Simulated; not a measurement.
**Single-point calculation, with input and output: CuPd**

The run: single-point calculation of CuPd (Pm-3m, 2 atoms in the cell). Method and program: DFT, LDA, paw_fr, spin-orbit coupling.

The structure derives from an entry of the Crystallography Open Database. Figures and captions count atoms from 1; the log counts them from 0 in places.

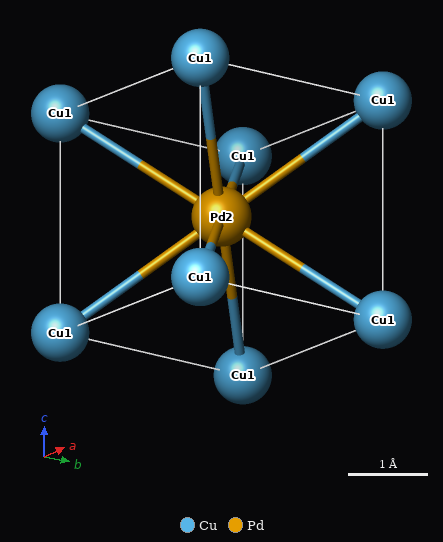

Fig. 1: The structure as given in the input (ball-and-stick view of the cell of the calculation, seen at an oblique angle; atoms are numbered from 1 in the order of the input). An atom can appear more than once, as a periodic image.

**Summary**

- outcome: converged
- space group (tolerance 0.01 Å): Pm-3m (221)
- electrons treated: 37
- free energy: −13402.8917 eV
- Fermi energy: 19.030 eV
- net moment of the cell: 0.00 μB
- integrated absolute moment: 0.00 μB
- pressure: −0.22 GPa
- largest force (length of the vector): under 0.001 eV/Å
- hardware: 1 thread of Arm Neoverse V2, 24 GiB of memory available, shared host
- wall time: 27 s
- peak memory: 0.42 GiB

**Notes**

Settings chosen away from the usual ones: kpoints.mp_grid.grid = [7, 7, 7]. These settings are looser than, or depart from, a standard set-up, so the numbers are not reference values for this system.

**Input**
```yaml
crystal:
  lattice:
    - [2.92992546208, 0.0, 0.0]
    - [0.0, 2.92992546208, 0.0]
    - [0.0, 0.0, 2.92992546208]
  atoms:
    - { symbol: Cu, position: [0.0, 0.0, 0.0] }
    - { symbol: Pd, position: [0.5, 0.5, 0.5] }
kpoints:
  mp_grid: { grid: [7, 7, 7] }
scf:
  occupations: { method: fermi_dirac, width: 0.1 }
hamiltonian:
  xc: lda
  pseudopotentials: { kind: paw_fr }
magnetization:
  noncollinear: true
  spin_orbit: true
output:
  forces: true
  stress: true
  eigenvalues: true
  eigenstates:
    nscf_kmesh: { grid: [14, 14, 14] }
    de_dk: true
    e_range: [-14, 14]
checkpoint:
  write: ck
  write_wavefunctions: false
```

Launch command:
```bash
dft run input.yaml --threads 1 --pin off --max-ram 3072MiB --backend cpu --events-out ev --progress --plain --runs-dir out
```

**The program's output**
```
Engine: dft, aarch64-unknown-linux-gnu
Pseudopotentials: kind: paw_fr
Pseudopotential: Cu, paw_fr, valence charge 19, recommended cutoff 420 eV (normal), Cu.paw#standard-fr
Pseudopotential: Pd, paw_fr, valence charge 18, recommended cutoff 420 eV (normal), Pd.paw#standard-fr
Functional definition: SPW92
  exchange = slater_x
  correlation = pw_c
non-collinear run that drives no moment, with spin-orbit: no starting moment large enough to seed its density (crystal.atoms[].spin), no starting occupations that ask for one, no magnetisation constraint and no magnetic field, so the semilocal B_xc is pinned to zero
Crystal: 2 atoms, lattice volume = 25.152 Å³
Basis set: ecut = 420 eV, 461 PW (Γ)
Bands: 46, of which v1, the nominal top of the filled ones, is band 37 counted from 1 (36 counted from 0)
Symmetry: 48 space group operations + 48 with time reversal
Magnetic group: BNS 221.93 (UNI 1595), of the structure as read, at distance tolerance 2.9e-5 Å
k-points: 20 of 343
Projection manifold: j_resolved (fully-relativistic pseudo-atomic orbitals)
Non-local potential: Cu, projectors of the file, l = 0: 3, l = 1: 4, l = 2: 6, l = 3: 2
Non-local potential: Pd, projectors of the file, l = 0: 2, l = 1: 4, l = 2: 4, l = 3: 2
PAW form: soft (Blöchl's): semilocal exchange-correlation on the pseudo side does not see the compensation charge
PAW frozen core: Cu, regenerated for the run's functional, and the local potential with it (the file was generated under x = pbe(κ = 0.804, μ = 0.2195149727645171), c = pbe(β = 0.06672455060314922))
PAW frozen core: Pd, regenerated for the run's functional, and the local potential with it (the file was generated under x = pbe(κ = 0.804, μ = 0.2195149727645171), c = pbe(β = 0.06672455060314922))
PAW one-centre angular grid: Cu, 590 points (default); XC on 64 Gauss nodes
PAW one-centre angular grid: Pd, 590 points (default); XC on 64 Gauss nodes
Initial density: superposition of atomic densities (chi_scale 0.1, normalization cell, long waves kept (reshape's long-wave potential 0.00 eV rms))
Initial wavefunctions: pseudopotential atomic-orbital guess
Functional: x = slater, c = lda
SCF iter   1: F=—  HF=-13406.419257 eV  |F-HF|=—  |Δ(HF+E_count)|=         —  Δρ=2.33e-1  dr2=1.73e1  dr2_m=0.00e0 (ungated)  ethr=3.10e-3  |M|=0.00e0 ∫|m|=0.00e0 μB  |m|>n=0.0e0 m-floor=0.0e0 τ_xc=0.0e0  β_m=0.30  ⟨swp⟩=7.7  Hψ=2222  notcnv=0  defer=10
preconditioner: auto → none  [metal: Δε(μ)=0.074 eV  Ē_g=10.807 eV  σ=0.100 eV  W_gap=0.18  n_scr=6 (ndim 8)  ℏωp=33.9 eV  f_vac=0.000  D(μ)=1.84/eV (n_scr^D=18)  sad-step TF]
SCF iter   2: F=—  HF=-13403.679252 eV  |F-HF|=—  |Δ(HF+E_count)|=    2.74e0  Δρ=1.17e-1  dr2=3.44e0  dr2_m=0.00e0 (ungated)  ethr=3.10e-3  |M|=0.00e0 ∫|m|=0.00e0 μB  |m|>n=0.0e0 m-floor=0.0e0 τ_xc=0.0e0  β_m=0.40  ⟨swp⟩=2.1  Hψ=880  notcnv=0  defer=44
SCF iter   3: F=—  HF=-13403.190202 eV  |F-HF|=—  |Δ(HF+E_count)|=   4.89e-1  Δρ=8.87e-2  dr2=1.52e0  dr2_m=0.00e0 (ungated)  ethr=3.10e-3  |M|=0.00e0 ∫|m|=0.00e0 μB  |m|>n=0.0e0 m-floor=0.0e0 τ_xc=0.0e0  β_m=0.32  ⟨swp⟩=2.0  Hψ=928  notcnv=0  defer=46
SCF iter   4: F=—  HF=-13402.887078 eV  |F-HF|=—  |Δ(HF+E_count)|=   3.03e-1  Δρ=3.71e-2  dr2=1.69e-1  dr2_m=0.00e0 (ungated)  ethr=3.10e-3  |M|=0.00e0 ∫|m|=0.00e0 μB  |m|>n=0.0e0 m-floor=0.0e0 τ_xc=0.0e0  β_m=0.46  ⟨swp⟩=2.0  Hψ=704  notcnv=0  defer=46
SCF iter   5: F=—  HF=-13402.890485 eV  |F-HF|=—  |Δ(HF+E_count)|=   3.41e-3  Δρ=3.24e-3  dr2=5.26e-4  dr2_m=0.00e0 (ungated)  ethr=4.58e-4  |M|=0.00e0 ∫|m|=0.00e0 μB  |m|>n=0.0e0 m-floor=0.0e0 τ_xc=0.0e0  β_m=0.50  ⟨swp⟩=2.0  Hψ=829  notcnv=0  defer=46
SCF iter   6: F=—  HF=-13402.891686 eV  |F-HF|=—  |Δ(HF+E_count)|=   1.20e-3  Δρ=2.59e-3  dr2=1.13e-3  dr2_m=0.00e0 (ungated)  ethr=1.42e-6  |M|=0.00e0 ∫|m|=0.00e0 μB  |m|>n=0.0e0 m-floor=0.0e0 τ_xc=0.0e0  β_m=0.64  ⟨swp⟩=2.0  Hψ=791  notcnv=0  defer=46
SCF iter   7: F=—  HF=-13402.891740 eV  |F-HF|=—  |Δ(HF+E_count)|=   5.34e-5  Δρ=2.57e-4  dr2=8.12e-6  dr2_m=0.00e0 (ungated)  ethr=1.42e-6  |M|=0.00e0 ∫|m|=0.00e0 μB  |m|>n=0.0e0 m-floor=0.0e0 τ_xc=0.0e0  β_m=0.70  ⟨swp⟩=2.3  Hψ=568  notcnv=0  defer=46
SCF iter   8: F=—  HF=-13402.891748 eV  |F-HF|=—  |Δ(HF+E_count)|=   8.58e-6  Δρ=3.12e-5  dr2=1.05e-7  dr2_m=0.00e0 (ungated)  ethr=2.19e-8  |M|=0.00e0 ∫|m|=0.00e0 μB  |m|>n=0.0e0 m-floor=0.0e0 τ_xc=0.0e0  β_m=0.82  ⟨swp⟩=2.4  Hψ=707  notcnv=0  defer=46
SCF iter   9: F=—  HF=-13402.891741 eV  |F-HF|=—  |Δ(HF+E_count)|=   7.70e-6  Δρ=4.72e-6  dr2=6.48e-9  dr2_m=0.00e0 (ungated)  ethr=2.85e-10  |M|=0.00e0 ∫|m|=0.00e0 μB  |m|>n=0.0e0 m-floor=0.0e0 τ_xc=0.0e0  β_m=0.75  ⟨swp⟩=2.7  Hψ=737  notcnv=0  defer=46
SCF iter  10: F=—  HF=-13402.891741 eV  |F-HF|=—  |Δ(HF+E_count)|=  8.71e-10  Δρ=6.83e-7  dr2=6.08e-11  dr2_m=0.00e0 (ungated)  ethr=1.75e-11  |M|=0.00e0 ∫|m|=0.00e0 μB  |m|>n=0.0e0 m-floor=0.0e0 τ_xc=0.0e0  β_m=0.88  ⟨swp⟩=2.4  Hψ=643  notcnv=0  defer=46
SCF iter  11: F=-13402.891741 eV  HF=-13402.891741 eV  |F-HF|=7.28e-12  |Δ(HF+E_count)|=  2.00e-11  Δρ=2.36e-7  dr2=9.27e-12  dr2_m=0.00e0 (ungated)  ethr=1.00e-12  |M|=0.00e0 ∫|m|=0.00e0 μB  |m|>n=0.0e0 m-floor=0.0e0 τ_xc=0.0e0  ⟨swp⟩=10.7  Hψ=2175  notcnv=0
SCF 1 converged in 11 iterations: F = -13402.891741 eV  dr2 = 9.27e-12
  greatest PAW one-centre occupation: 1.000 electrons in one spin orbital (limit 2), on the Cu atom at site 0 (counted from 0), in its partial waves of l = 0
```

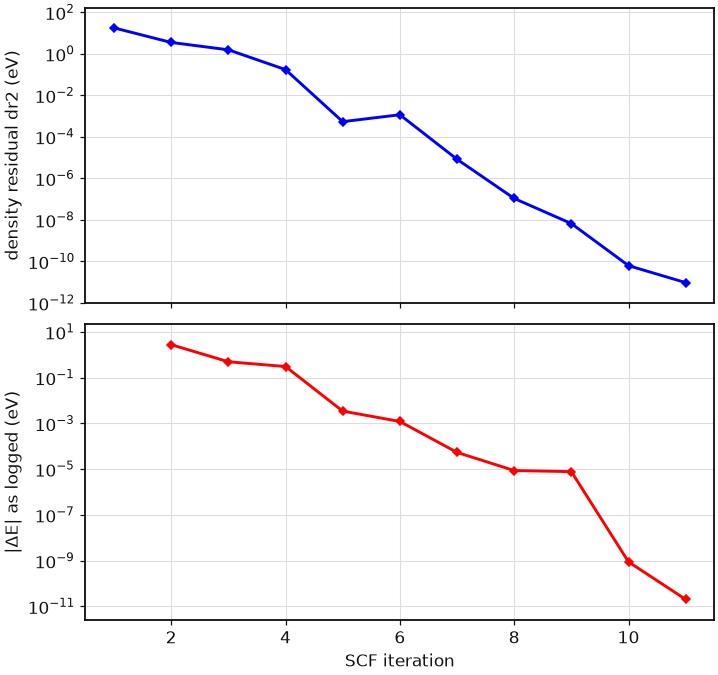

Fig. 2: Convergence of the self-consistent field: density residual dr2 and size of the energy change against the SCF iteration. The residual comes down, with one marked jump up, by a factor of about 2, at step 6.

```
NSCF: frozen V_eff on 120 k-points
SCF converged after 11 iterations
Magnetization: |M| = 0.0000 μB,  M = (+0.0000, +0.0000, +0.0000) μB
Absolute magnetization: 0.0000 μB (∫|m|)
  site 0: m = (+0.0000, +0.0000, +0.0000) μB, |m| = 0.0000 μB  (R = 1.05 Å)
  site 1: m = (+0.0000, +0.0000, +0.0000) μB, |m| = 0.0000 μB  (R = 1.05 Å)
Free energy (F): -13402.891741 eV
Harris-Foulkes:  -13402.891741 eV  (|F-HF|=7.28e-12)
Internal energy: -13402.838458 eV  (E = F + TS)
E sigma→0 (E₀):  -13402.865099 eV
Entropy (-TS):   -0.053283 eV (-26.641 meV/atom)
Fermi energy:    19.030063 eV
--- Per-component energies (eV) ---
  E_band       = -450.897240
  E_kinetic    = 816.362099
  E_local      = -5702.229555  (includes V_loc(G=0)·N_el)
  E_nonlocal   = 615.924115
  E_hartree    = 2465.539284
  E_xc         = -257.951960
  E_vxc        = -328.430608  (∫ρ·V_xc dr)
  E_paw        = -5217.749011  (= ΣΔE_a)
  E_vpaw       = -783.602497  (= ΣTr[D̂ρ^β])
  E_aug_tail   = 0.000421  (compensation charges beyond the density's cutoff)
  E_ewald      = -6123.870358
  E_core_change = 1.136506  (= ΣΔE_core)
  E_smearing   = -0.053283  (= −TS)
  E_closure    = -0.000000  (closes the sum)
  Σ components = -13402.891741   (vs F -13402.891741, Δ=0.00e0)
--- Forces (eV/Å), atoms counted from 1 ---
  atom   1  Cu    -0.00000000     0.00000000    -0.00000000
  atom   2  Pd     0.00000000     0.00000000     0.00000000
  max |Σ_I F_I| component: 4.73e-30 eV/Å
--- Stress (GPa, compression-positive) ---
       -0.220158       0.000000       0.000000
        0.000000      -0.220158       0.000000
        0.000000       0.000000      -0.220158
  P = ⅓ Tr σ = -0.2202 GPa (-2.202 kbar)
--- Band table (eV; the first three rows and the last of 20) ---
  k-point 0: bands = ["-92.0291", "-92.0291", "-64.7670", "-64.7670", "-51.6173", "-51.6173", "-49.0069", "-49.0069", "-49.0069", "-49.0069", "-33.6689", "-33.6689", "-29.1171", "-29.1171", "-29.1171", "-29.1171", "10.7477", "10.7477", "14.0523", "14.0523", "14.0523", "14.0523", "16.2413", "16.2413", "16.2413", "16.2413", "16.4707", "16.4707", "17.8228", "17.8228", "17.8228", "17.8228", "18.7845", "18.7845", "18.7845", "18.7845", "19.0674", "19.0674", "27.7439", "27.7439", "28.2932", "28.2932", "28.2932", "28.2932", "35.6724", "35.6724"]
  k-point 1: bands = ["-92.0290", "-92.0290", "-64.7655", "-64.7655", "-51.6177", "-51.6177", "-49.0082", "-49.0082", "-49.0067", "-49.0067", "-33.6739", "-33.6739", "-29.1330", "-29.1330", "-29.1153", "-29.1153", "11.1560", "11.1560", "14.2186", "14.2186", "14.2617", "14.2617", "16.2400", "16.2400", "16.2985", "16.2985", "16.5201", "16.5201", "17.6485", "17.6485", "17.8912", "17.8912", "18.4064", "18.4064", "18.5206", "18.5206", "18.8262", "18.8262", "26.0878", "26.0878", "28.7766", "28.7766", "29.1299", "29.1299", "35.3168", "35.3168"]
  k-point 2: bands = ["-92.0288", "-92.0288", "-64.7622", "-64.7622", "-51.6188", "-51.6188", "-49.0112", "-49.0112", "-49.0062", "-49.0062", "-33.6854", "-33.6854", "-29.1686", "-29.1686", "-29.1113", "-29.1113", "12.2813", "12.2813", "14.6826", "14.6826", "14.7137", "14.7137", "16.2794", "16.2794", "16.3907", "16.3907", "16.7512", "16.7512", "17.1818", "17.1818", "17.6291", "17.6291", "17.7838", "17.7838", "18.0746", "18.0746", "18.4455", "18.4455", "22.9139", "22.9139", "30.8841", "30.8841", "31.2489", "31.2489", "34.5695", "34.5695"]
  k-point 19: bands = ["-92.0274", "-92.0274", "-64.7444", "-64.7444", "-51.6249", "-51.6249", "-49.0161", "-49.0161", "-49.0160", "-49.0160", "-33.7400", "-33.7400", "-29.2162", "-29.2162", "-29.2162", "-29.2162", "14.5911", "14.5911", "14.7706", "14.7706", "14.8906", "14.8906", "16.0782", "16.0782", "16.1064", "16.1064", "16.1507", "16.1507", "17.6767", "17.6767", "17.6863", "17.6863", "18.6769", "18.6769", "18.6941", "18.6941", "24.4901", "24.4901", "26.0576", "26.0576", "26.6040", "26.6040", "26.7809", "26.7809", "29.6814", "29.6814"]
--- Fermi surface from the table of eigenstates, both spin states counted (twice the sheets' area in a run without spin) ---
  How far the three rows differ hints at the mesh's error and does not bound it.
  reading                E - E_F (eV)   area (Å⁻²)  resistivity times mean free path along x, y, z (Ω·m²), under one mean free path over the surface
  by tetrahedra               -0.0449       30.555  1.0005e-15  1.0005e-15  1.0005e-15
  by the states' slopes       -0.0584       32.642  9.3657e-16  9.3657e-16  9.3657e-16
  on every second point        0.0590       28.051  1.0898e-15  1.0898e-15  1.0898e-15
```
